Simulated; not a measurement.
**MgPd: single-point calculation**

- system: MgPd (Pm-3m, 2 atoms in the cell)
- method: DFT, LDA, all-electron LAPW, no spin polarisation

The structure derives from an entry of the Crystallography Open Database. Figures and captions count atoms from 1; the log counts them from 0 in places.

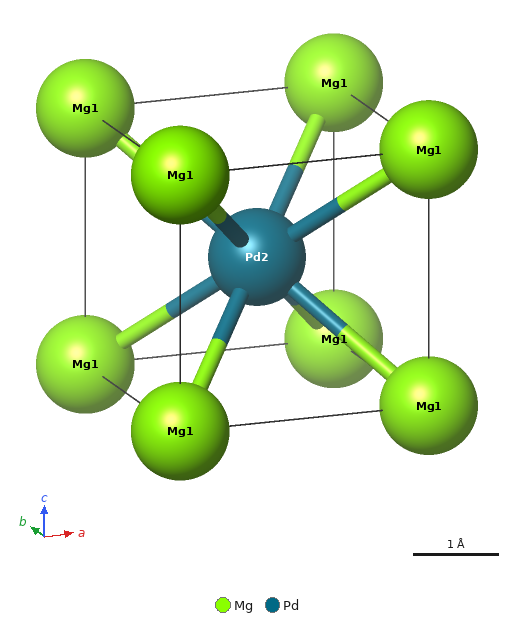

Figure 1. The input geometry (ball-and-stick view of the cell of the calculation, seen slightly off an axis; atoms are numbered from 1 in the order of the input). An atom can appear more than once, as a periodic image.

**Input**
```yaml
crystal:
  lattice:
    - [3.16, 0.0, 0.0]
    - [0.0, 3.16, 0.0]
    - [0.0, 0.0, 3.16]
  atoms:
    - { symbol: Mg, position: [0.0, 0.0, 0.0] }
    - { symbol: Pd, position: [0.5, 0.5, 0.5] }
kpoints:
  mp_grid: { grid: [12, 12, 12] }
  band_path:
    path:
      - [0.0, 0.0, 0.0]
      - [0.0, 0.5, 0.0]
      - [0.5, 0.5, 0.0]
      - [0.0, 0.0, 0.0]
      - [0.5, 0.5, 0.5]
      - [0.0, 0.5, 0.0]
      - [0.5, 0.5, 0.5]
      - [0.5, 0.5, 0.0]
    npoints: 5
scf:
  occupations: { method: fermi_dirac, width: 0.03 }
  algorithm: direct_min
  mixing: { algorithm: broyden, beta: 0.05 }
hamiltonian:
  xc: lda
  pseudopotentials: { kind: all_electron, lapw: { basis_error: 0.001 } }
output:
  forces: true
  stress: true
  eigenvalues: true
```

Command:
```bash
dft run input.yaml --threads 1 --pin off --max-ram 2048MiB --backend cpu --events-out ev --progress --plain --runs-dir out
```

**The program's output**
```
LAPW: plane waves up to 7.578 Å⁻¹, error target 1.0e-3 eV per atom; small_component_spin mean_spin; Mg in spheres of 1.235 Å, 10 of its electrons in bands, Dirac shells []; Pd in spheres of 1.501 Å, 18 of its electrons in bands, Dirac shells [] (how accurate: hamiltonian.pseudopotentials.lapw.basis_error, Limitations)
Engine: dft, aarch64-unknown-linux-gnu
Pseudopotentials: kind: all_electron
Pseudopotential: Mg, LAPW, valence charge 10, lapw/all_electron/scalar/gaussian/Mg, Koelling and Harmon's equation, gaussian nucleus
Pseudopotential: Pd, LAPW, valence charge 18, lapw/all_electron/scalar/gaussian/Pd, Koelling and Harmon's equation, gaussian nucleus
Functional definition: SPW92
  exchange = slater_x
  correlation = pw_c
Crystal: 2 atoms, lattice volume = 31.554 Å³
Basis set: ecut = 218.81534650273147 eV, 251 PW (Γ), exchange–correlation at level 2
Bands: 18, of which v1, the nominal top of the filled ones, is band 14 counted from 1 (13 counted from 0)
Symmetry: 48 space group operations
Space group: Pm-3m (ITA 221), of the structure as read, at distance tolerance 3.2e-5 Å
k-points: 84 of 1728
Non-local potential: Mg, projectors of the file, none
Non-local potential: Pd, projectors of the file, none
Initial density: superposition of atomic densities (chi_scale 0.1, normalization cell, long waves kept (reshape's long-wave potential 0.00 eV rms))
Initial wavefunctions: plane waves of lowest kinetic energy (no species holds an atomic orbital)
Functional: x = slater, c = lda
iter 1 solved again at ethr=3.52e-3 eV; its pass at ethr=1.00e-1 eV (dr2=9.85e-1 eV) is discarded
SCF iter   1: F=—  HF=-142611.240954 eV  |F-HF|=—  |Δ(HF+E_count)|=         —  Δρ=5.14e-2  dr2=9.87e-1  ethr=3.52e-3  ⟨swp⟩=2.0  Hψ=10708  notcnv=0
preconditioner: auto → none  [metal: Δε(μ)=0.017 eV  Ē_g=8.324 eV  σ=0.030 eV  W_gap=0.14  n_scr=6 (ndim 8)  ℏωp=22.9 eV  f_vac=0.000  D(μ)=0.87/eV (n_scr^D=6)]
SCF iter   2: F=—  HF=-142610.903592 eV  |F-HF|=—  |Δ(HF+E_count)|=   3.37e-1  Δρ=2.92e-2  dr2=3.80e-1  ethr=3.52e-3  ⟨swp⟩=3.0  Hψ=5209  notcnv=0
iter 3 solved again at ethr=1.47e-5 eV; its pass at ethr=1.36e-3 eV (dr2=4.12e-3 eV) is discarded
SCF iter   3: F=—  HF=-142609.274741 eV  |F-HF|=—  |Δ(HF+E_count)|=    1.63e0  Δρ=3.10e-3  dr2=4.12e-3  ethr=1.47e-5  ⟨swp⟩=2.2  Hψ=8196  notcnv=0
SCF iter   4: F=—  HF=-142609.238723 eV  |F-HF|=—  |Δ(HF+E_count)|=         —  Δρ=2.69e-5  dr2=1.24e-7  ethr=1.47e-5  ⟨swp⟩=2.9  Hψ=4455  notcnv=0
the basis was enlarged: its passes take 407.7 KiB over the memory plan, 1 of 1 planned eigensolver slots
SCF iter   5: F=—  HF=-142609.238710 eV  |F-HF|=—  |Δ(HF+E_count)|=   1.30e-5  Δρ=6.63e-6  dr2=1.07e-8  ethr=4.44e-10  ⟨swp⟩=3.8  Hψ=5692  notcnv=0
SCF iter   6: F=-142609.238710 eV  HF=-142609.238710 eV  |F-HF|=6.92e-8  |Δ(HF+E_count)|=   2.56e-7  Δρ=4.38e-7  dr2=9.92e-11  ethr=3.81e-11  ⟨swp⟩=3.0  Hψ=4691  notcnv=0
SCF 1 converged in 6 iterations: F = -142609.238710 eV  dr2 = 9.92e-11
```

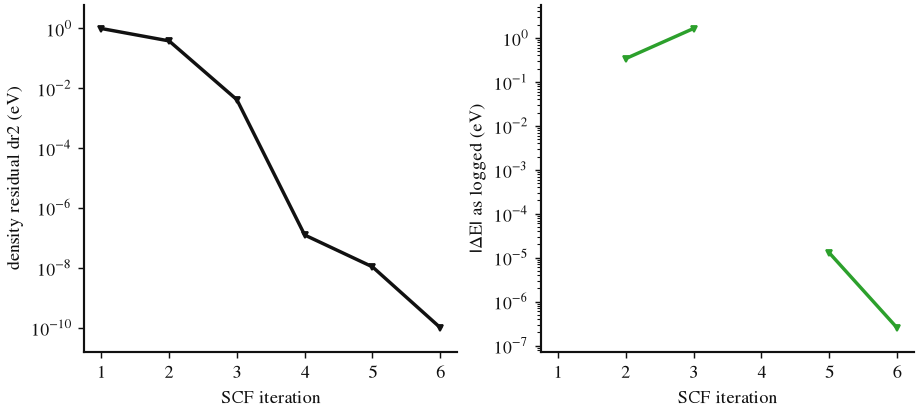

Figure 2. Convergence of the self-consistent field: density residual dr2 and size of the energy change against the SCF iteration. The residual falls at every step.

```
NSCF: frozen V_eff on 36 k-points
SCF converged after 6 iterations
Stability not checked: this state was not tested for a lower state beside it, because a direct minimisation reached the state, and no test of it is asked (direct_minimisation; see scf.lower_state_search)
Free energy (F): -142609.238710 eV
Harris-Foulkes:  -142609.238710 eV  (|F-HF|=6.92e-8)
Internal energy: -142609.236145 eV  (E = F + TS)
E sigma→0 (E₀):  -142609.237427 eV
Entropy (-TS):   -0.002565 eV (-1.282 meV/atom)
Fermi energy:    13.939523 eV
--- Per-component energies (eV) ---
  E_band       = -514.174763
  E_kinetic    = 148551.514465
  E_xc         = -4218.876185
  E_electrostatic = -286941.874425  (all electrons and nuclei)
  E_smearing   = -0.002565  (= −TS)
  E_closure    = 0.000000  (closes the sum)
  E_atoms      = -142600.966448  (free atoms, spherical and without spin; not in F)
  Σ components = -142609.238710   (vs F -142609.238710, Δ=0.00e0)
  Basis errors (estimates in eV, not in F): energy 2.6e-4 per atom: plane waves 2.3e-4 (1.2e-4 summed), levels above the bands 2.3e-106, relativity 2.6e-9, radial functions 2.7e-5, core shells 5.0e-7; eigenvalues (radial functions only) 2.4e-6; not estimated: angular momenta, meshes, grids; target (lapw.basis_error) 1.0e-3; muffin-tin radii Mg 1.235 Å, Pd 1.501 Å
--- Forces (eV/Å), atoms counted from 1 ---
  atom   1  Mg    -0.00000000     0.00000000     0.00000000
  atom   2  Pd     0.00000000    -0.00000000    -0.00000000
  max |Σ_I F_I| component: 6.16e-30 eV/Å
--- Stress (GPa, compression-positive) ---
       -5.717818       0.000000       0.000000
        0.000000      -5.717818       0.000000
        0.000000       0.000000      -5.717818
  P = ⅓ Tr σ = -5.7178 GPa (-57.178 kbar)
--- Band table (eV; the first three rows and the last of 84) ---
  k-point 0: bands = ["-70.2793", "-60.3344", "-36.0702", "-36.0702", "-36.0702", "-27.7486", "-27.7486", "-27.7486", "6.3147", "9.9173", "9.9173", "11.9115", "11.9115", "11.9115", "20.9288", "20.9288", "20.9288", "23.8470"]
  k-point 1: bands = ["-70.2791", "-60.3343", "-36.0734", "-36.0699", "-36.0699", "-27.7501", "-27.7485", "-27.7485", "6.4303", "9.9401", "9.9664", "11.8529", "11.8529", "11.9181", "19.9785", "21.0875", "21.0875", "23.7604"]
  k-point 2: bands = ["-70.2786", "-60.3341", "-36.0821", "-36.0692", "-36.0692", "-27.7541", "-27.7484", "-27.7484", "6.7693", "10.0033", "10.1015", "11.6990", "11.6990", "11.9364", "18.3186", "21.5380", "21.5380", "23.5213"]
  k-point 83: bands = ["-70.2715", "-60.3307", "-36.1089", "-36.1089", "-36.1089", "-27.7667", "-27.7667", "-27.7667", "9.7497", "9.7497", "9.7497", "12.6566", "12.6566", "17.3656", "17.3656", "17.3656", "20.1278", "21.1057"]
```

**Results in brief**

| quantity | value |
| --- | --- |
| outcome | converged |
| space group (tolerance 0.01 Å) | Pm-3m (221) |
| electrons in bands (core shells apart) | 28 |
| free energy | −142609.2387 eV |
| Fermi energy | 13.940 eV |
| pressure | −5.72 GPa |
| largest force (length of the vector) | under 0.001 eV/Å |
| hardware | 1 thread of Arm Neoverse V1, 24 GiB of memory available, shared host |
| wall time | 32 s |
| peak memory | 0.41 GiB |

Settings chosen away from the usual ones: scf.algorithm = "direct_min", scf.mixing.algorithm = "broyden", scf.mixing.beta = 0.05. The cell is under a tension of 5.7 GPa at this level, so it is not at its equilibrium volume.
